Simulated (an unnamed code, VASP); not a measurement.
# Cross-check of CdSe (Cadmoselite) between VASP and the unnamed code

Wanted: the spread between two codes on one cell, functional and k mesh.

Main program and level: unnamed code; plane waves, with VASP 6.6.1 beside it; band structure at LDA, band structure at PBE and band structure at PBE, spin-orbit coupling.

**1. Set-up**

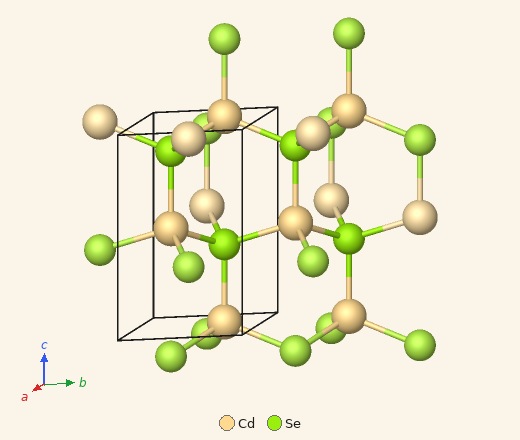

The starting structure, seen slightly off an axis (cadmium orange, selenium green). 1×2×1 cells are drawn. Some periodic images of atoms are drawn too.

Structure file:

```cif
data_structure
_symmetry_space_group_name_H-M 'P6_3mc'
_symmetry_Int_Tables_number 186
_cell_length_a 4.2990
_cell_length_b 4.2990
_cell_length_c 7.0100
_cell_angle_alpha 90.000
_cell_angle_beta 90.000
_cell_angle_gamma 120.000
_cell_volume 112.20
loop_
_atom_site_label
_atom_site_type_symbol
_atom_site_symmetry_multiplicity
_atom_site_Wyckoff_symbol
_atom_site_fract_x
_atom_site_fract_y
_atom_site_fract_z
_atom_site_occupancy
Cd1 Cd 2 b 0.33333 0.66667 0.00000 1
Se1 Se 2 b 0.33333 0.66667 0.37679 1
```

**2. The unnamed code: band structure, LDA**

The unnamed code runs on its default PAW (the set named soft_2) files.

Levels along a path test the potential and the projectors away from the mesh points.

Contents of input.yaml:

```yaml
crystal:
  lattice:
    - [4.299, 0.0, 0.0]
    - [-2.1495, 3.7230432109, 0.0]
    - [0.0, 0.0, 7.01]
  atoms:
    - { symbol: Cd, position: [0.3333333333, 0.6666666667, 0.0] }
    - { symbol: Cd, position: [0.6666666667, 0.3333333333, 0.5] }
    - { symbol: Se, position: [0.3333333333, 0.6666666667, 0.37679] }
    - { symbol: Se, position: [0.6666666667, 0.3333333333, 0.87679] }
hamiltonian:
  xc: lda
  pseudopotentials: { kind: paw }
kpoints:
  mp_grid: { grid: [4, 4, 2] }
  band_path:
    path:
      - [0.0, 0.0, 0.0]
      - [0.13333, 0.0, 0.0]
      - [0.3, 0.0, 0.0]
      - [0.46667, 0.0, 0.0]
      - [0.46667, 0.06667, 0.0]
      - [0.41111, 0.17778, 0.0]
      - [0.35556, 0.28889, 0.0]
      - [0.28889, 0.28889, 0.0]
      - [0.17778, 0.17778, 0.0]
      - [0.06667, 0.06667, 0.0]
      - [0.0, 0.0, 0.03333]
      - [0.0, 0.0, 0.2]
      - [0.0, 0.0, 0.36667]
      - [0.0, 0.0, 0.5]
      - [0.16667, 0.0, 0.5]
      - [0.3, 0.0, 0.5]
      - [0.46667, 0.0, 0.5]
      - [0.46667, 0.06667, 0.5]
      - [0.41111, 0.17778, 0.5]
      - [0.35556, 0.28889, 0.5]
      - [0.28889, 0.28889, 0.5]
      - [0.17778, 0.17778, 0.5]
      - [0.06667, 0.06667, 0.5]
      - [0.5, 0.0, 0.46667]
      - [0.5, 0.0, 0.3]
      - [0.5, 0.0, 0.13333]
      - [0.33333, 0.33333, 0.0]
      - [0.33333, 0.33333, 0.16667]
      - [0.33333, 0.33333, 0.33333]
      - [0.33333, 0.33333, 0.5]
    npoints: 1
scf:
  occupations: { method: gaussian, width: 0.02 }
  n_extra_bands: 8
output:
  forces: true
  stress: true
  eigenvalues: true
```

Command:

```
$ dft run input.yaml --threads 2 --pin off --max-ram 4608MiB --backend cpu --events-out ev --progress --plain --runs-dir out
```

Numbers of over 12 decimals in the logs are rounded to 6 here.

The program printed:

```text
scf.n_extra_bands = 8 over 36 filled bands (N_el = 72.0): the run solves 44 bands
Engine: dft, x86_64-unknown-linux-gnu
Pseudopotentials: kind: paw
Pseudopotential: Cd, paw, valence charge 20, recommended cutoff 420 eV (normal), Cd.paw
Pseudopotential: Se, paw, valence charge 16, recommended cutoff 420 eV (normal), Se.paw
Functional definition: SPW92
  exchange = slater_x
  correlation = pw_c
Crystal: 4 atoms, lattice volume = 112.198 Å³
Basis set: ecut = 420 eV, 2189 PW (Γ)
Bands: 44, of which v1, the nominal top of the filled ones, is band 36 counted from 1 (35 counted from 0)
Symmetry: 12 space group operations
Space group: P63mc (ITA 186), of the structure as read, at distance tolerance 4.8e-5 Å
k-points: 8 of 32
Non-local potential: Cd, projectors of the file, l = 0: 3, l = 1: 2, l = 2: 2, l = 3: 1
Non-local potential: Se, projectors of the file, l = 0: 2, l = 1: 2, l = 2: 3, l = 3: 1
PAW form: soft (Blöchl's): semilocal exchange-correlation on the pseudo side does not see the compensation charge
PAW frozen core: Cd, regenerated for the run's functional, and the local potential with it (the file was generated under x = pbe(κ = 0.804, μ = 0.219515), c = pbe(β = 0.066725))
PAW frozen core: Se, regenerated for the run's functional, and the local potential with it (the file was generated under x = pbe(κ = 0.804, μ = 0.219515), c = pbe(β = 0.066725))
PAW one-centre angular grid: Cd, 590 points (default); XC on 64 Gauss nodes
PAW one-centre angular grid: Se, 590 points (default); XC on 64 Gauss nodes
Initial density: superposition of atomic densities (neutral atoms: chi_scale 0, normalization atom), corrected by the library's trained network
Initial wavefunctions: pseudopotential atomic-orbital guess
Functional: x = slater, c = lda
SCF iter   1: F=—  HF=-27004.396536 eV  |F-HF|=—  |Δ(HF+E_count)|=         —  Δρ=6.83e-3  dr2=3.73e-2  ethr=1.77e-3  ⟨swp⟩=6.4  Hψ=1301  notcnv=0
preconditioner: auto → Resta (q_TF=auto, 2.534 Å⁻¹)  ε∞=4.1  [insulator: Δε(μ)=0.342 eV  Ē_g=11.932 eV  σ=0.020 eV  W_gap=1.00  n_scr=34 (ndim 8)  ℏωp=21.0 eV  f_vac=0.200  D(μ)=0.00/eV (n_scr^D=0)  ε∞_Penn≈4.1]
SCF iter   2: F=—  HF=-27004.386150 eV  |F-HF|=—  |Δ(HF+E_count)|=   1.04e-2  Δρ=2.69e-3  dr2=5.93e-3  ethr=5.18e-5  ⟨swp⟩=2.0  Hψ=586  notcnv=0  defer=22
SCF iter   3: F=—  HF=-27004.384938 eV  |F-HF|=—  |Δ(HF+E_count)|=   1.21e-3  Δρ=9.98e-4  dr2=8.79e-4  ethr=8.24e-6  ⟨swp⟩=1.8  Hψ=370  notcnv=0  defer=22
SCF iter   4: F=—  HF=-27004.384854 eV  |F-HF|=—  |Δ(HF+E_count)|=   8.37e-5  Δρ=1.52e-4  dr2=2.87e-5  ethr=1.22e-6  ⟨swp⟩=2.0  Hψ=360  notcnv=0  defer=22
SCF iter   5: F=—  HF=-27004.384895 eV  |F-HF|=—  |Δ(HF+E_count)|=   4.11e-5  Δρ=4.31e-5  dr2=2.81e-6  ethr=3.99e-8  ⟨swp⟩=2.0  Hψ=554  notcnv=0  defer=22
SCF iter   6: F=—  HF=-27004.384895 eV  |F-HF|=—  |Δ(HF+E_count)|=   5.13e-7  Δρ=1.75e-5  dr2=5.22e-7  ethr=3.90e-9  ⟨swp⟩=2.0  Hψ=554  notcnv=0  defer=22
SCF iter   7: F=-27004.384895 eV  HF=-27004.384895 eV  |F-HF|=2.14e-8  |Δ(HF+E_count)|=   2.46e-7  Δρ=3.98e-6  dr2=2.75e-8  ethr=1.39e-10  ⟨swp⟩=8.1  Hψ=1543  notcnv=0
SCF 1 converged in 7 iterations: F = -27004.384895 eV  dr2 = 2.75e-8
  greatest PAW one-centre occupation: 1.000 electrons in one spin orbital (limit 2), on the Cd atom at site 1 (counted from 0), in its partial waves of l = 0
NSCF: frozen V_eff on 30 k-points
SCF converged after 7 iterations
Free energy (F): -27004.384895 eV
Harris-Foulkes:  -27004.384895 eV  (|F-HF|=2.14e-8)
Internal energy: -27004.384895 eV  (E = F + TS)
E sigma→0 (E₀):  -27004.384895 eV
Fermi energy:    7.407162 eV
--- Per-component energies (eV) ---
  E_band       = -1803.066266
  E_kinetic    = 1248.908884
  E_local      = -12789.967279  (includes V_loc(G=0)·N_el)
  E_nonlocal   = -1096.564596
  E_hartree    = 6064.988106
  E_xc         = -557.795828
  E_vxc        = -639.252293  (∫ρ·V_xc dr)
  E_paw        = -11549.051646  (= ΣΔE_a)
  E_vpaw       = -656.173006  (= ΣTr[D̂ρ^β])
  E_aug_tail   = -0.001198  (compensation charges beyond the density's cutoff)
  E_ewald      = -8330.869200
  E_core_change = 5.967862  (= ΣΔE_core)
  E_smearing   = -0.000000  (= −TS)
  E_closure    = 0.000000  (closes the sum)
  Σ components = -27004.384895   (vs F -27004.384895, Δ=0.00e0)
--- Forces (eV/Å), atoms counted from 1 ---
  atom   1  Cd     0.00000000    -0.00000000     0.04391281
  atom   2  Cd    -0.00000000     0.00000000     0.04391281
  atom   3  Se    -0.00000000    -0.00000000    -0.04390630
  atom   4  Se    -0.00000000     0.00000000    -0.04390630
  max |Σ_I F_I| component: 1.30e-5 eV/Å
--- Stress (GPa, compression-positive) ---
       -1.595033       0.000000       0.000000
        0.000000      -1.595033      -0.000000
       -0.000000       0.000000      -2.027584
  P = ⅓ Tr σ = -1.7392 GPa (-17.392 kbar)
--- Band table (eV; the first three rows and the last of 8) ---
  k-point 0: bands = [... 32 lower, 6.4366, 7.1662, 7.2141, 7.2141, 7.5995, 9.1782, 12.9327, 12.9327, ... 4 higher]
  k-point 1: bands = [... 32 lower, 6.8069, 6.8069, 6.8069, 6.8069, 9.3636, 9.3636, 12.8715, 12.8715, ... 4 higher]
  k-point 2: bands = [... 32 lower, 4.9903, 5.8193, 6.6878, 6.8138, 9.6137, 10.4999, 12.1847, 12.9600, ... 4 higher]
  k-point 7: bands = [... 32 lower, 5.1023, 5.1023, 5.9873, 5.9873, 10.7506, 10.7506, 12.5730, 12.5730, ... 4 higher]
```

It took 3.8 s on 2 threads of AMD EPYC 7B13 (Zen 3), shared host; peak memory 0.44 GiB; 7.2 s of CPU time.

**3. VASP: band structure, LDA**

The same cell, functional (in two slightly different forms), mesh and smearing now go to VASP, with its own data sets and cutoff.

Lines of VASP's logs that name or quote its potential files are left out.

Contents of INCAR:

```
SYSTEM = CdSe
PREC = Accurate
ENCUT = 400
EDIFF = 1E-06
NELM = 100
ISMEAR = 0
SIGMA = 0.02
LREAL = .FALSE.
ALGO = Normal
GGA = CA
NBANDS = 32
LORBIT = 11
LWAVE = .FALSE.
LCHARG = .FALSE.
KPAR = 4
NCORE = 2
```

Contents of POSCAR:

```
CdSe
1.0
    4.2990000000      0.0000000000      0.0000000000
   -2.1495000000      3.7230432109      0.0000000000
    0.0000000000      0.0000000000      7.0100000000
Cd Se
2 2
Direct
    0.3333333333      0.6666666667      0.0000000000
    0.6666666667      0.3333333333      0.5000000000
    0.3333333333      0.6666666667      0.3767900000
    0.6666666667      0.3333333333      0.8767900000
```

Contents of KPOINTS:

```
Automatic mesh
0
Gamma
4 4 2
0 0 0
```

Contents of KPOINTS_OPT:

```
Line mode
16
Line-mode
Reciprocal
  0.00000000   0.00000000   0.00000000 GAMMA
  0.50000000   0.00000000   0.00000000 M

  0.50000000   0.00000000   0.00000000 M
  0.33333333   0.33333333   0.00000000 K

  0.33333333   0.33333333   0.00000000 K
  0.00000000   0.00000000   0.00000000 GAMMA

  0.00000000   0.00000000   0.00000000 GAMMA
  0.00000000   0.00000000   0.50000000 A

  0.00000000   0.00000000   0.50000000 A
  0.50000000   0.00000000   0.50000000 L

  0.50000000   0.00000000   0.50000000 L
  0.33333333   0.33333333   0.50000000 H

  0.33333333   0.33333333   0.50000000 H
  0.00000000   0.00000000   0.50000000 A

  0.50000000   0.00000000   0.50000000 L
  0.50000000   0.00000000   0.00000000 M

  0.33333333   0.33333333   0.00000000 K
  0.33333333   0.33333333   0.50000000 H
```

The projector-augmented-wave data sets are Cd and Se (PBE family, release 64).

Command:

```
$ mpirun -np 8 vasp_std
```

The program printed:

```text
[banner, memory and clock lines left out]
running    8 mpi-ranks, on    1 nodes
 distrk:  each k-point on    2 cores,    4 groups
 distr:  one band on    2 cores,    1 groups

 POSCAR found type information on POSCAR CdSe
 POSCAR found :  2 types and       4 ions
|                                                                             |
|               ----> ADVICE to this user running VASP <----                  |
|                                                                             |
|     You enforced a specific xc type in the INCAR file but a different       |
|     [... a line on the potential file left out ...]
|     I HOPE YOU KNOW WHAT YOU ARE DOING!                                     |
|                                                                             |

 LDA part: xc-table for (Slater(with rela. corr.)+CA(PZ))
 , standard interpolation
 POSCAR, INCAR and KPOINTS ok, starting setup
 FFT: planning ... GRIDC
 FFT: planning ... GRID_SOFT
 FFT: planning ... GRID
 WAVECAR not read
 entering main loop
       N       E                     dE             d eps       ncg     rms          rms(c)
DAV:   1     0.204787707570E+03    0.20479E+03   -0.14511E+04   512   0.827E+02
DAV:   2    -0.450423592990E+01   -0.20929E+03   -0.20056E+03   600   0.241E+02
DAV:   3    -0.143630270181E+02   -0.98588E+01   -0.98112E+01   616   0.540E+01
DAV:   4    -0.144178445864E+02   -0.54818E-01   -0.54814E-01   560   0.393E+00
DAV:   5    -0.144181685099E+02   -0.32392E-03   -0.32392E-03   624   0.272E-01    0.805E+00
DAV:   6    -0.135755510200E+02    0.84262E+00   -0.12200E+00   664   0.115E+01    0.654E+00
DAV:   7    -0.135344058866E+02    0.41145E-01   -0.40426E-01   616   0.289E+00    0.308E+00
DAV:   8    -0.135279397677E+02    0.64661E-02   -0.39352E-02   576   0.173E+00    0.318E-01
DAV:   9    -0.135268859526E+02    0.10538E-02   -0.51534E-03   592   0.764E-01    0.824E-02
DAV:  10    -0.135268200687E+02    0.65884E-04   -0.38291E-04   576   0.178E-01    0.460E-02
DAV:  11    -0.135268480777E+02   -0.28009E-04   -0.12759E-04   584   0.724E-02    0.249E-02
DAV:  12    -0.135268354794E+02    0.12598E-04   -0.24761E-05   584   0.461E-02    0.114E-02
DAV:  13    -0.135268356005E+02   -0.12114E-06   -0.34812E-06   576   0.730E-03
   1 F= -.13526836E+02 E0= -.13526836E+02  d E =-.152693E-11
 Start KPOINTS_OPT (optional k-point list driver)
k-point batch [1-8\144]
       N       E                     dE             ncg
DAV:   1     0.205365607131E+03   -0.89274E+03      512
DAV:   2    -0.148339902508E+04   -0.16888E+04      600
DAV:   3    -0.156319735016E+04   -0.79798E+02      592
DAV:   4    -0.156367238019E+04   -0.47503E+00      544
DAV:   5    -0.156367533807E+04   -0.29579E-02      608
DAV:   6    -0.156367537747E+04   -0.39393E-04      560
DAV:   7    -0.156367537823E+04   -0.76623E-06      536
[...]
k-point batch [137-144\144]
       N       E                     dE             ncg
DAV:   1     0.747841313797E+02   -0.82156E+04      512
DAV:   2    -0.158552312915E+04   -0.16603E+04      600
DAV:   3    -0.166055966445E+04   -0.75037E+02      608
DAV:   4    -0.166094271302E+04   -0.38305E+00      592
DAV:   5    -0.166094500032E+04   -0.22873E-02      632
DAV:   6    -0.166094502794E+04   -0.27622E-04      544
DAV:   7    -0.166094502837E+04   -0.43388E-06      560
```

Parts of OUTCAR (step 3):

```text
ion  position               nearest neighbor table
   1  0.333  0.667  0.000-   4 2.63   4 2.63   4 2.63   3 2.64
   2  0.667  0.333  0.500-   3 2.63   3 2.63   3 2.63   4 2.64
   3  0.333  0.667  0.377-   2 2.63   2 2.63   2 2.63   1 2.64
   4  0.667  0.333  0.877-   1 2.63   1 2.63   1 2.63   2 2.64

  LATTYP: Found a hexagonal cell.
 ALAT       =     4.2990000000
 C/A-ratio  =     1.6306117702

 Subroutine GETGRP returns: Found 12 space group operations
 (whereof  6 operations were pure point group operations)

The static configuration has the point symmetry C_3v.
 The point group associated with its full space group is C_6v.

 Found      8 irreducible k-points:

   k-points           NKPTS =      8   k-points in BZ     NKDIM =      8   number of bands    NBANDS=     32

   dimension x,y,z NGX =    28 NGY =   28 NGZ =   48
   dimension x,y,z NGXF=    56 NGYF=   56 NGZF=   96

   ENCUT  =  400.0 eV  29.40 Ry    5.42 a.u.   7.01  7.01 11.43*2*pi/ulx,y,z

   NELECT =      36.0000    total number of electrons

 k-points in reciprocal lattice and weights: Automatic mesh
   0.00000000  0.00000000  0.00000000       0.031
   0.25000000  0.00000000  0.00000000       0.188
   0.50000000  0.00000000  0.00000000       0.094
   0.25000000  0.25000000  0.00000000       0.188
   0.00000000  0.00000000  0.50000000       0.031
   0.25000000  0.00000000  0.50000000       0.188
   0.50000000  0.00000000  0.50000000       0.094
   0.25000000  0.25000000  0.50000000       0.188

 average (electrostatic) potential at core
       1 -39.9499       2 -39.9499       3 -56.3732       4 -56.3732

 E-fermi :   0.7782

 k-point     1 :       0.0000    0.0000    0.0000
  band No.  band energies     occupation
    ...
     14      -0.0954      2.00000
     15      -0.0954      2.00000
     16       0.6415      2.00000
     17       0.6889      2.00000
     18       0.6889      2.00000
     19       1.1022      0.00000
     20       2.6608      0.00000
     21       6.3790      0.00000
     22       6.3790      0.00000
     23       6.6709      0.00000
    ...

 k-point     2 :       0.2500    0.0000    0.0000
  band No.  band energies     occupation
    ...
     14      -1.9171      2.00000
     15      -1.5402      2.00000
     16      -0.7176      2.00000
     17       0.1581      2.00000
     18       0.2850      2.00000
     19       3.1088      0.00000
     20       3.9744      0.00000
     21       5.6603      0.00000
     22       6.4223      0.00000
     23       6.9879      0.00000
    ...

 k-point     3 :       0.5000    0.0000    0.0000
  band No.  band energies     occupation
    ...
     14      -3.0768      2.00000
     15      -2.0472      2.00000
     16      -1.2249      2.00000
     17      -0.6924      2.00000
     18      -0.1000      2.00000
     19       3.7252      0.00000
     20       3.8126      0.00000
     21       5.2809      0.00000
     22       6.6709      0.00000
     23       7.0187      0.00000
    ...

  Total       -0.9973166     -0.9973166     -1.3138668      0.0000000      0.0000000      0.0000000
  in kB      -14.2416422    -14.2416422    -18.7619671      0.0000000      0.0000000      0.0000000
  external PRESSURE =     -15.7484172 kB  Pullay stress =       0.0000000 kB

  energy-cutoff  :      400.00
  volume of cell :      112.20
      direct lattice vectors                 reciprocal lattice vectors
     4.299000000  0.000000000  0.000000000     0.232612235  0.134298737  0.000000000
    -2.149500000  3.723043211  0.000000000     0.000000000  0.268597473  0.000000000
     0.000000000  0.000000000  7.010000000     0.000000000  0.000000000  0.142653352

 POSITION                                       TOTAL-FORCE (eV/Angst)
 -----------------------------------------------------------------------------------
     -0.00000      2.48203      0.00000        -0.000000     -0.000000      0.047066
      2.14950      1.24101      3.50500        -0.000000      0.000000      0.047066
     -0.00000      2.48203      2.64130         0.000000      0.000000     -0.047066
      2.14950      1.24101      6.14630         0.000000      0.000000     -0.047066
 -----------------------------------------------------------------------------------
    total drift:                               -0.000000      0.000000     -0.000293

  FREE ENERGIE OF THE ION-ELECTRON SYSTEM (eV)
  ---------------------------------------------------
  free  energy   TOTEN  =       -13.5268356005 eV

  energy  without entropy=      -13.5268356005  energy(sigma->0) =      -13.52683560

 total charge
# of ion       s       p       d       tot
------------------------------------------
    1        0.452   0.324   9.549  10.324
    2        0.452   0.324   9.549  10.324
    3        1.447   2.376   0.023   3.846
    4        1.447   2.376   0.023   3.846
--------------------------------------------------
tot          3.799   5.399  19.143  28.341

[... 3 further parts left out ...]
```

The run ends at a pressure of -1.57 GPa, with forces up to 0.047 eV/Å.

**4. Differences**

Known differences besides the PAW data sets themselves: the two LDA forms differ slightly; the data sets hold 72 valence electrons in the unnamed code (default PAW (the set named soft_2) files) and 36 in VASP; the cutoff is 420 eV in the unnamed code and 400 eV in VASP; the unnamed code makes its cores anew for this functional, VASP keeps those of its PBE data sets. Total energies have different zeros and are not compared.

Both answers:

| quantity | unnamed code | VASP | difference |
| --- | --- | --- | --- |
| pressure (GPa) | -1.74 | -1.57 | -0.16 |
| gap over the path points (eV) | 0.385 | 0.413 | -0.028 |

Forces (eV/Å; atoms numbered as in POSCAR):

| atom | unnamed code x, y, z | VASP x, y, z |
| --- | --- | --- |
| Cd1 | 0.000, 0.000, 0.044 | 0.000, 0.000, 0.047 |
| Cd2 | 0.000, 0.000, 0.044 | 0.000, 0.000, 0.047 |
| Se3 | 0.000, 0.000, -0.044 | 0.000, 0.000, -0.047 |
| Se4 | 0.000, 0.000, -0.044 | 0.000, 0.000, -0.047 |

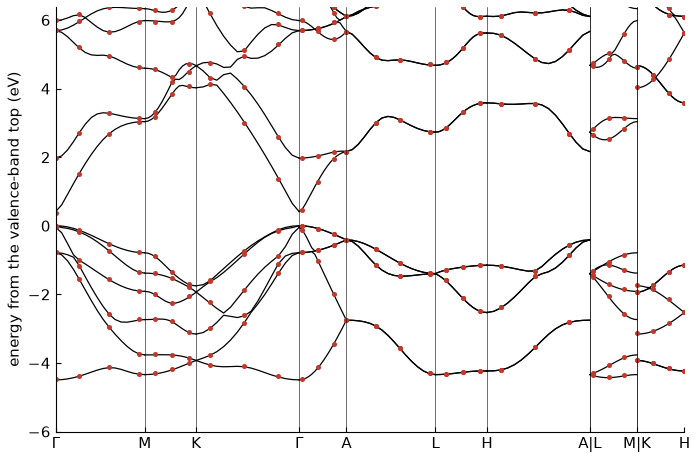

Bands from VASP (lines) and levels from the unnamed code (dots). Dots without a line are higher empty bands that the VASP plot leaves out.

Levels at points of the path, from each program's valence-band top (eV; 4 filled, then empty):

| k (reciprocal lattice) | unnamed code | VASP |
| --- | --- | --- |
| 0.000 0.000 0.000 | -0.78 -0.05 0.00 0.00 0.39 1.96 5.72 | -0.78 -0.05 0.00 0.00 0.41 1.97 5.69 |
| 0.133 0.000 0.000 | -1.18 -1.00 -0.18 -0.13 1.51 2.71 5.20 | -1.18 -1.01 -0.18 -0.13 1.53 2.72 5.18 |
| 0.300 0.000 0.000 | -2.57 -1.56 -0.73 -0.52 2.66 3.29 4.95 | -2.58 -1.57 -0.73 -0.53 2.68 3.28 4.95 |
| 0.467 0.000 0.000 | -2.73 -1.89 -1.34 -0.77 3.02 3.14 4.62 | -2.75 -1.90 -1.35 -0.78 3.03 3.13 4.61 |
| 0.467 0.067 0.000 | -2.71 -1.99 -1.39 -0.89 3.17 3.32 4.57 | -2.73 -2.01 -1.40 -0.90 3.19 3.31 4.55 |
| 0.411 0.178 0.000 | -2.78 -2.24 -1.53 -1.35 3.83 4.19 4.34 | -2.80 -2.26 -1.54 -1.36 3.85 4.19 4.32 |
| 0.356 0.289 0.000 | -3.09 -2.06 -1.78 -1.70 4.07 4.49 4.71 | -3.12 -2.07 -1.80 -1.71 4.04 4.52 4.74 |
| 0.289 0.289 0.000 | -2.98 -2.24 -1.62 -1.59 4.15 4.30 4.75 | -3.00 -2.25 -1.64 -1.61 4.12 4.32 4.77 |
| 0.178 0.178 0.000 | -2.61 -1.87 -0.82 -0.72 3.00 4.05 4.95 | -2.63 -1.88 -0.82 -0.73 3.02 4.06 4.94 |
| 0.067 0.067 0.000 | -1.10 -0.87 -0.14 -0.12 1.36 2.58 5.29 | -1.10 -0.88 -0.15 -0.12 1.38 2.58 5.27 |

The forces differ by 1.8 meV/Å r.m.s., which is 6.7 % of the r.m.s. force of 0.03 eV/Å (both taken over all components). Among the levels compared (up to four filled and three empty ones at each point), filled levels agree within 23 meV and empty ones within 29 meV.

**5. Further runs**

An all-electron run, which needs no data sets, serves as referee.

| run | difference in gap over the path points (eV) |
| --- | --- |
| as above | -0.028 |
| unnamed code's all-electron LAPW method | -0.029 |

The further unnamed-code run took 24 s on 2 threads of AMD EPYC 7B13 (Zen 3), shared host.

[end of part 1 of 3]

[Lines on the potential files, build, host, timing and source positions are cut from VASP's logs without a mark.]

[Logs are printed without paths, hosts, clocks, repeated set-up lines and the standing remarks that a program may print on its own settings, such as how far it seeks lower states.]

[Hosts, paths, dates, database ids (printed as entryN), source tags and the programs' standing remarks are cut or masked in the printed files.]
